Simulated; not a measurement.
# Neighbours in AlFe₃, shell by shell

AlFe₃, cubic, space group Pm3̄m (No. 221); a = 3.644 Å. Cell and atoms were relaxed with r²SCAN.

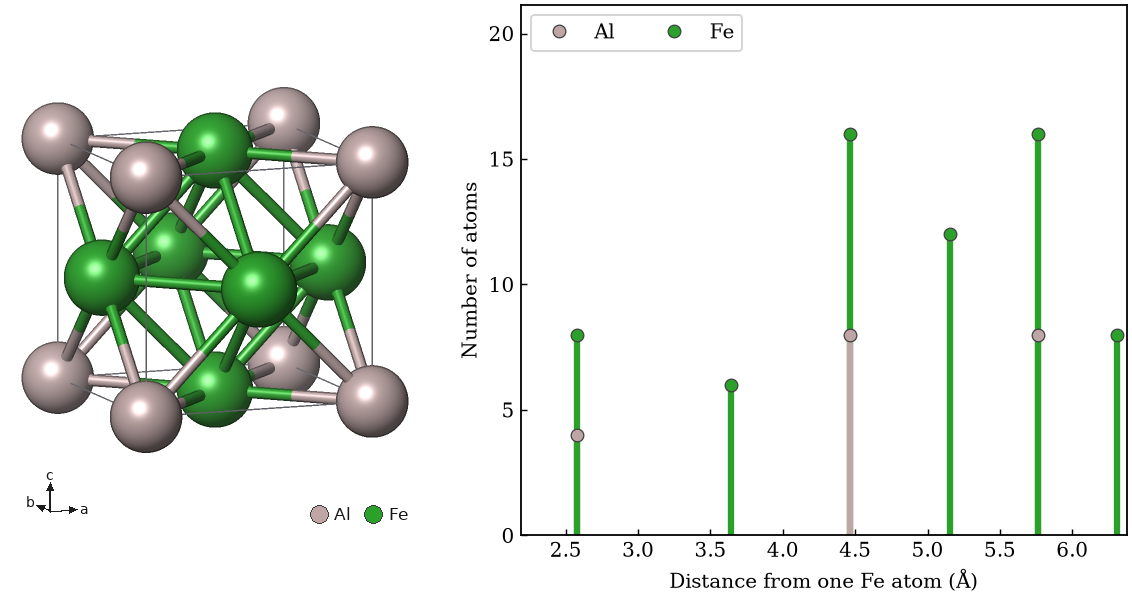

Counting outward from one Fe, the atoms come in shells: 4 Al at 2.58 Å, 8 Fe at 2.58 Å, 6 Fe at 3.64 Å and 16 Fe at 4.46 Å. A pair distribution function has its peaks at these distances, each broadened by the atoms' motion. The nearest other Fe atoms lie 2.58 Å away, 1.00 times as far as the first shell.

```
distance (Å)  element  atoms
       2.576       Al      4
       2.576       Fe      8
       3.644       Fe      6
       4.463       Fe     16
       4.463       Al      8
       5.153       Fe     12
       5.761       Al      8
       5.761       Fe     16
       6.311       Fe      8
```

The structure is taken as given: this run doesn't tell whether it is the form that the compound takes at room conditions.

The run (cell relaxation, r2SCAN, spin-polarised, AlFe3, 4 atoms, k-mesh 11×11×11, cutoff 500 eV) took 41 s on 4 threads of Arm Neoverse V1, shared host.
